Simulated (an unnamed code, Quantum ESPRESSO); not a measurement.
## CsH (Pm-3m): what a setting does to the phonons

Which settings are enough for the phonons of CsH (Pm-3m)?

Method: DFT LDA, scalar-relativistic, plane waves, JTH PAW pseudopotentials, in Quantum ESPRESSO 7.5.

### Step 1. The starting structure

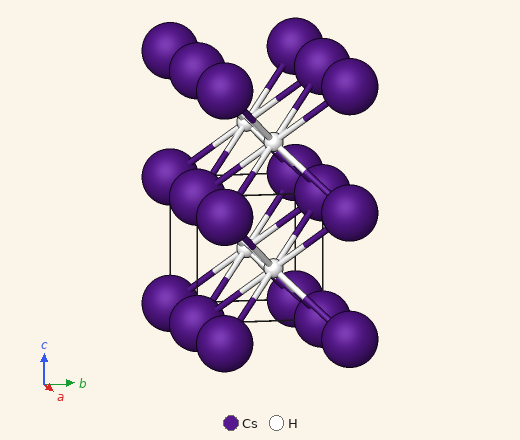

The starting structure, seen slightly off an axis (caesium purple, hydrogen white). 2×1×2 cells are drawn. Some periodic images of atoms are drawn too.

Coordinates:

```
Cs H
1.0
     3.81841    0.00000    0.00000
     0.00000    3.81841    0.00000
     0.00000    0.00000    3.81841
Cs H
1 1
Cartesian
  0.0000 0.0000 0.0000
  1.9092 1.9092 1.9092
```

### Step 2. A probe with smearing

A cheap run with smearing and empty bands tells whether the crystal has a gap, which decides between fixed occupations and smearing later on.

Input file probe.in:

```
&CONTROL
  calculation = 'scf'
  prefix      = 'x'
  outdir      = './tmp'
  pseudo_dir  = './pseudo'
  tprnfor     = .true.
  tstress     = .true.
  verbosity   = 'high'
/
&SYSTEM
  ibrav       = 1
  celldm(1)   = 7.21574637
  nat         = 2
  ntyp        = 2
  ecutwfc     = 40.0
  ecutrho     = 200.0
  occupations = 'smearing'
  smearing    = 'gaussian'
  degauss     = 0.01
/
&ELECTRONS
  conv_thr         = 1.0d-07
  mixing_beta      = 0.7
  electron_maxstep = 100
/
ATOMIC_SPECIES
 Cs    132.9055  Cs.upf
 H       1.0080  H.upf
ATOMIC_POSITIONS crystal
 Cs     0.000000000   0.000000000   0.000000000
 H      0.500000000   0.500000000   0.500000000
K_POINTS automatic
 6 6 6 0 0 0
```

Command:

```bash
$ OMP_NUM_THREADS=1 mpirun -n 2 pw.x -nk 2 -in probe.in > probe.out
```

The program printed:

```text
[banners, grids, parts of the stress and lines that vanish by symmetry left out]
Program PWSCF v.7.5
     file Cs.upf: wavefunction(s)  6S 0P 5D 0D renormalized
     file H.upf: wavefunction(s)  1S 0S 0P renormalized
[...]
kinetic-energy cutoff     =      40.0000  Ry
     charge density cutoff     =     200.0000  Ry
     scf convergence threshold =      1.0E-07
[...]
Exchange-correlation= SLA PW NOGX NOGC
                           (   1   4   0   0   0   0   0)
[...]
48 Sym. Ops., with inversion, found
[...]
(     0          1          0      )
                  (     0          0          1      )
[...]
(  0.0000000  1.0000000  0.0000000 )
                  (  0.0000000  0.0000000  1.0000000 )
[...]
(     0         -1          0      )
                  (     0          0          1      )
[...]
(  0.0000000 -1.0000000  0.0000000 )
[...]
(     0          0          1      )
                  (     1          0          0      )
[...]
( -1.0000000  0.0000000  0.0000000 )
                  (  0.0000000  1.0000000  0.0000000 )
[...]
number of k points=    20  Gaussian smearing, width (Ry)=  0.0100
[...]
End of self-consistent calculation
[...]
the Fermi energy is     4.9106 ev
!    total energy              =    -404.63004029 Ry
[...]
convergence has been achieved in   6 iterations
[...]
atom    1 type  1   force =     0.00000000    0.00000000    0.00000000
     atom    2 type  2   force =     0.00000000    0.00000000    0.00000000
[...]
Total force =     0.000000     Total SCF correction =     0.000000
[...]
total   stress  (Ry/bohr**3)                   (kbar)     P=      -21.04
[...]
XML data file, charge density, pseudopotentials, collected wavefunctions

   JOB DONE.
```

Run time: 3 s. Hardware: 2 MPI ranks of Intel Xeon 6975P-C (Granite Rapids), shared host; 5.4 s of CPU time.

Numbers from this step:

```
volume per atom   : 27.84 Å³
pressure          : -2.104 GPa
gap on the k-mesh : 2.258 eV
```

A gap of 2.3 eV opens on this mesh, so the crystal is taken as an insulator; the start stands at -2.1 GPa.

### Step 3. Relaxation

The harmonic expansion starts where the forces on the atoms vanish, and stress shifts the frequencies, so cell and atoms are relaxed with tight thresholds.

Input file relax.in:

```
&CONTROL
  calculation   = 'vc-relax'
  prefix        = 'x'
  outdir        = './tmp'
  pseudo_dir    = './pseudo'
  tprnfor       = .true.
  tstress       = .true.
  forc_conv_thr = 2.0d-05
  etot_conv_thr = 1.0d-07
  nstep         = 40
/
&SYSTEM
  ibrav       = 1
  celldm(1)   = 7.21574637
  nat         = 2
  ntyp        = 2
  ecutwfc     = 40.0
  ecutrho     = 200.0
  occupations = 'fixed'
  nbnd        = 7
/
&ELECTRONS
  conv_thr         = 1.0d-11
  mixing_beta      = 0.7
  electron_maxstep = 100
/
&IONS
/
&CELL
  press_conv_thr = 0.1
/
ATOMIC_SPECIES
 Cs    132.9055  Cs.upf
 H       1.0080  H.upf
ATOMIC_POSITIONS crystal
 Cs     0.000000000   0.000000000   0.000000000
 H      0.500000000   0.500000000   0.500000000
K_POINTS automatic
 6 6 6 0 0 0
```

Command:

```bash
$ OMP_NUM_THREADS=1 mpirun -n 2 pw.x -nk 2 -in relax.in > relax.out
```

The program printed:

```text
[banners, grids, parts of the stress and lines that vanish by symmetry left out]
[banner, memory and clock lines left out]
Program PWSCF v.7.5

[...]
kinetic-energy cutoff     =      40.0000  Ry
     charge density cutoff     =     200.0000  Ry
     scf convergence threshold =      1.0E-11
[...]
energy convergence thresh.=      1.0E-07
     force convergence thresh. =      2.0E-05
     press convergence thresh. =      1.0E-01
     Exchange-correlation= SLA PW NOGX NOGC
                           (   1   4   0   0   0   0   0)
[...]
48 Sym. Ops., with inversion, found
[...]
number of k points=    20
[...]
End of self-consistent calculation
[...]
highest occupied, lowest unoccupied level (ev):     4.2753    6.5339
!    total energy              =    -404.63004030 Ry
[...]
convergence has been achieved in  10 iterations
[...]
atom    1 type  1   force =     0.00000000    0.00000000    0.00000000
     atom    2 type  2   force =     0.00000000    0.00000000    0.00000000
     Total force =     0.000000     Total SCF correction =     0.000000
[...]
total   stress  (Ry/bohr**3)                   (kbar)     P=      -20.87
[...]
number of bfgs steps    =   0
[...]
CELL_PARAMETERS (alat=  7.21574637)
[...]
ATOMIC_POSITIONS (crystal)
Cs               0.0000000000        0.0000000000        0.0000000000
H                0.5000000000        0.5000000000        0.5000000000
[...]
New effective cutoffs (rho, wfc):  200.07   40.28
[...]
End of self-consistent calculation
[...]
highest occupied, lowest unoccupied level (ev):     4.3538    6.6359
!    total energy              =    -404.63059416 Ry
[...]
convergence has been achieved in   7 iterations
[...]
atom    1 type  1   force =     0.00000000    0.00000000    0.00000000
     atom    2 type  2   force =     0.00000000    0.00000000    0.00000000
     Total force =     0.000000     Total SCF correction =     0.000000
[...]
total   stress  (Ry/bohr**3)                   (kbar)     P=      -20.01
[...]
number of bfgs steps    =   1
[...]
WARNING: bfgs curvature condition failed, Theta= 0.840
[...]
CELL_PARAMETERS (alat=  7.21574637)
[...]
ATOMIC_POSITIONS (crystal)
Cs               0.0000000000        0.0000000000        0.0000000000
H                0.5000000000        0.5000000000        0.5000000000
[...]
New effective cutoffs (rho, wfc):  202.23   40.72
[...]
End of self-consistent calculation
[...]
highest occupied, lowest unoccupied level (ev):     4.4736    6.7920
!    total energy              =    -404.63137214 Ry
[...]
convergence has been achieved in  10 iterations
[...]
atom    1 type  1   force =     0.00000000    0.00000000    0.00000000
     atom    2 type  2   force =     0.00000000    0.00000000    0.00000000
     Total force =     0.000000     Total SCF correction =     0.000000
[...]
total   stress  (Ry/bohr**3)                   (kbar)     P=      -18.60
[...]
number of bfgs steps    =   2
[...]
CELL_PARAMETERS (alat=  7.21574637)
[...]
ATOMIC_POSITIONS (crystal)
[...]
New effective cutoffs (rho, wfc):  205.52   41.38
[...]
End of self-consistent calculation
[...]
highest occupied, lowest unoccupied level (ev):     5.4011    7.7667
!    total energy              =    -404.63456652 Ry
[...]
convergence has been achieved in  10 iterations
[...]
atom    1 type  1   force =     0.00000000    0.00000000    0.00000000
     atom    2 type  2   force =     0.00000000    0.00000000    0.00000000
     Total force =     0.000000     Total SCF correction =     0.000000
[...]
total   stress  (Ry/bohr**3)                   (kbar)     P=       -2.45
[...]
number of bfgs steps    =   5
[...]
New effective cutoffs (rho, wfc):  220.75   44.44
[...]
highest occupied, lowest unoccupied level (ev):     5.5225    7.8790
!    total energy              =    -404.63459935 Ry
[...]
convergence has been achieved in   9 iterations
[...]
atom    1 type  1   force =     0.00000000    0.00000000    0.00000000
     atom    2 type  2   force =     0.00000000    0.00000000    0.00000000
     Total force =     0.000000     Total SCF correction =     0.000000
[...]
total   stress  (Ry/bohr**3)                   (kbar)     P=        0.42
[...]
number of bfgs steps    =   6
[...]
New effective cutoffs (rho, wfc):  220.44   44.38
[...]
highest occupied, lowest unoccupied level (ev):     5.5046    7.8624
!    total energy              =    -404.63460030 Ry
[...]
convergence has been achieved in   8 iterations
[...]
atom    1 type  1   force =     0.00000000    0.00000000    0.00000000
     atom    2 type  2   force =     0.00000000    0.00000000    0.00000000
     Total force =     0.000000     Total SCF correction =     0.000000
[...]
total   stress  (Ry/bohr**3)                   (kbar)     P=       -0.01
[...]
number of bfgs steps    =   7
[...]
small trust_radius: resetting bfgs history
[...]
CELL_PARAMETERS (alat=  7.21574637)
[...]
ATOMIC_POSITIONS (crystal)
[...]
New effective cutoffs (rho, wfc):  220.44   44.38
[...]
End of self-consistent calculation
[...]
highest occupied, lowest unoccupied level (ev):     5.5046    7.8625
!    total energy              =    -404.63460030 Ry
[...]
convergence has been achieved in   2 iterations
[...]
atom    1 type  1   force =     0.00000000    0.00000000    0.00000000
     atom    2 type  2   force =     0.00000000    0.00000000    0.00000000
     Total force =     0.000000     Total SCF correction =     0.000000
[...]
total   stress  (Ry/bohr**3)                   (kbar)     P=       -0.01
[...]
bfgs converged in   9 scf cycles and   8 bfgs steps
[...]
End of BFGS Geometry Optimization
     Final enthalpy           =    -404.6346003044 Ry
     File ./tmp/x.bfgs deleted, as requested
[...]
CELL_PARAMETERS (alat=  7.21574637)
[...]
ATOMIC_POSITIONS (crystal)
Cs               0.0000000000        0.0000000000        0.0000000000
H                0.5000000000        0.5000000000        0.5000000000
[...]
Final scf calculation at the relaxed structure.
[...]
kinetic-energy cutoff     =      40.0000  Ry
     charge density cutoff     =     200.0000  Ry
     scf convergence threshold =      1.0E-13
[...]
press convergence thresh. =      1.0E-01
     Exchange-correlation= SLA PW NOGX NOGC
                           (   1   4   0   0   0   0   0)
[...]
48 Sym. Ops., with inversion, found
[...]
number of k points=    20
[...]
End of self-consistent calculation
[...]
highest occupied, lowest unoccupied level (ev):     5.5055    7.8625
!    total energy              =    -404.63314491 Ry
[...]
convergence has been achieved in  10 iterations
[...]
atom    1 type  1   force =     0.00000000    0.00000000    0.00000000
     atom    2 type  2   force =     0.00000000    0.00000000    0.00000000
     Total force =     0.000000     Total SCF correction =     0.000000
[...]
total   stress  (Ry/bohr**3)                   (kbar)     P=        1.56
[...]
XML data file, charge density, pseudopotentials, collected wavefunctions
```

Run time: 18 s. Hardware: 2 MPI ranks.

Relaxation path:

```
step  energy less that of the first step (eV)  largest force (eV/Å)  pressure (GPa)  volume (Å³)
   1                                   0.0000                0.0000           -2.09        55.67
   2                                  -0.0075                0.0000           -2.00        55.08
   3                                  -0.0181                0.0000           -1.86        54.21
   4                                  -0.0322                0.0000           -1.61        52.91
   5                                  -0.0489                0.0000           -1.16        51.00
   6                                  -0.0616                0.0000           -0.25        48.22
   7                                  -0.0620                0.0000            0.04        47.53
   8                                  -0.0620                0.0000            0.00        47.63
   9                                  -0.0620                0.0000            0.00        47.63
  10                                  -0.0422                0.0000            0.16        47.63
```

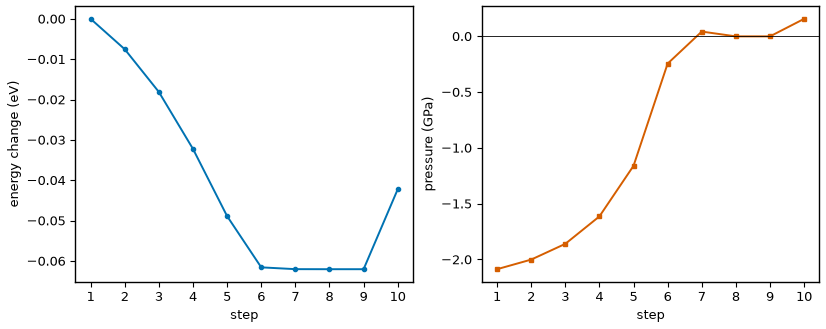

Energy and pressure along the relaxation.

```
conventional cell, symmetrised  before  after   change
                         a (Å)   3.818  3.625   -5.1 %
                         b (Å)   3.818  3.625   -5.1 %
                         c (Å)   3.818  3.625   -5.1 %
              volume (Å³/atom)   27.84  23.81  -14.4 %
```

The relaxed structure:

```
Cs H
1.0
     3.62485    0.00000    0.00000
     0.00000    3.62485    0.00000
     0.00000    0.00000    3.62485
Cs H
1 1
Direct
  0.00000 0.00000 0.00000
  0.50000 0.50000 0.50000
```

The last row of the table of steps is pw.x's closing run on a basis chosen anew for the final cell, so its energy can jump.

This step gave:

```yaml
volume_per_atom: 23.81 Å³
pressure: 0.156 GPa
gap_on_the_k_mesh: 2.357 eV
```

The volume changes by -14.4 % from the cell with which this run began.

### Step 4. Ground state

Perturbation theory inherits every error of the wavefunctions, so the threshold is set near the limit of the arithmetic. With a gap, occupations are fixed, which also allows the response to an electric field.

Input file scf.in:

```
&CONTROL
  calculation = 'scf'
  prefix      = 'x'
  outdir      = './tmp'
  pseudo_dir  = './pseudo'
  tprnfor     = .true.
  tstress     = .true.
/
&SYSTEM
  ibrav       = 1
  celldm(1)   = 6.8499721
  nat         = 2
  ntyp        = 2
  ecutwfc     = 40.0
  ecutrho     = 200.0
  occupations = 'fixed'
  nbnd        = 7
/
&ELECTRONS
  conv_thr         = 1.0d-12
  mixing_beta      = 0.7
  electron_maxstep = 100
/
ATOMIC_SPECIES
 Cs    132.9055  Cs.upf
 H       1.0080  H.upf
ATOMIC_POSITIONS crystal
 Cs     0.000000000   0.000000000   0.000000000
 H      0.500000000   0.500000000   0.500000000
K_POINTS automatic
 6 6 6 0 0 0
```

Command:

```bash
$ OMP_NUM_THREADS=1 mpirun -n 2 pw.x -nk 2 -in scf.in > scf.out
```

The program printed:

```text
[banners, grids, parts of the stress and lines that vanish by symmetry left out]
[banner, memory and clock lines left out]
Program PWSCF v.7.5

[...]
kinetic-energy cutoff     =      40.0000  Ry
     charge density cutoff     =     200.0000  Ry
     scf convergence threshold =      1.0E-12
[...]
Exchange-correlation= SLA PW NOGX NOGC
                           (   1   4   0   0   0   0   0)
[...]
48 Sym. Ops., with inversion, found
[...]
number of k points=    20
[...]
End of self-consistent calculation
[...]
highest occupied, lowest unoccupied level (ev):     5.5055    7.8625
!    total energy              =    -404.63314491 Ry
[...]
convergence has been achieved in  10 iterations
[...]
atom    1 type  1   force =     0.00000000    0.00000000    0.00000000
     atom    2 type  2   force =     0.00000000    0.00000000    0.00000000
     Total force =     0.000000     Total SCF correction =     0.000000
[...]
total   stress  (Ry/bohr**3)                   (kbar)     P=        1.56
[...]
XML data file, charge density, pseudopotentials, collected wavefunctions
```

Run time: 3 s. Hardware: 2 MPI ranks; 5.5 s of CPU time.

The cell stands at 0.16 GPa, close enough for phonons.

(Continued in part 2 of 5.)

[Host names and launcher messages were left out of these logs when they were recorded.]

[Logs are printed without paths, hosts, clocks, repeated set-up lines and the standing remarks that a program may print on its own settings, such as how far it seeks lower states.]

[Hosts, paths, dates, database ids (printed as entryN), source tags and the programs' standing remarks are cut or masked in the printed files.]
